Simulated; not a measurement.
# Cuts through the bands of NbRu(001) at fixed energy

A slab of NbRu (space group P4/mmm) with (001) faces that both end in Ru, which leaves the slab with another make-up than the crystal, 7 atomic planes thick (a = 3.000 Å in the plane). Each panel shows, at one energy, how strongly the states near the surface fill the zone, whose edge is drawn. Taken from an LDA calculation by the program (a plane-wave cutoff of 420 eV and 12 × 12 × 1 k-points). Energies count from the Fermi level.

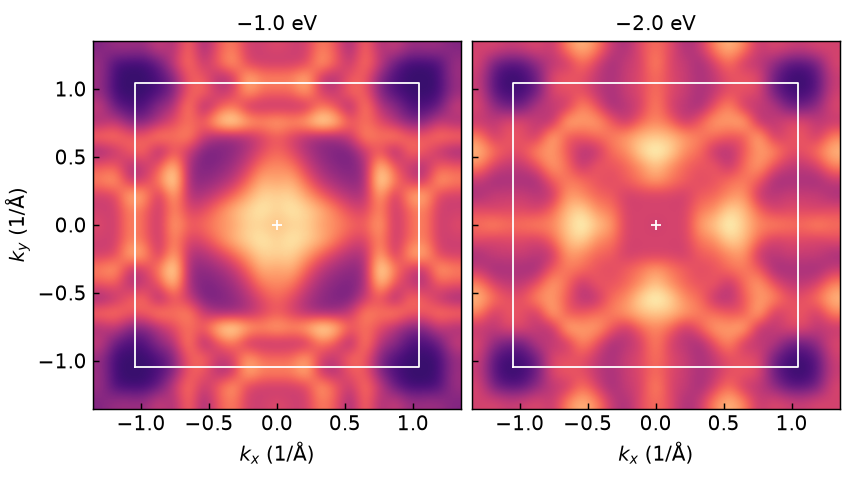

The weight is largest around Γ for −1.0 eV and 0.5 1/Å from Γ for −2.0 eV.

The maps come from a grid 0.11 1/Å apart, with levels 300 meV wide and colours smoothed between the points, so contours are blurred, and faint weight can be the tail of states at nearby energies. In so thin a slab bulk bands come out as separate lines too, which shift with the thickness. Bright means much weight, and each panel has its own colour scale. Whether NbRu takes this crystal structure at room conditions isn't tested here. Spin–orbit coupling is left out.

What the underlying runs cost (LDA, Nb3Ru4, 7 atoms, k-mesh 12×12×1, cutoff 420 eV), all on 4 threads of AMD EPYC 7B13 (Zen 3), shared host:

| run | wall time |
| --- | --- |
| SCF, states at listed k-points, fields at the nuclei and DOS | 12 s |
| SCF and states at listed k-points | 15 s |
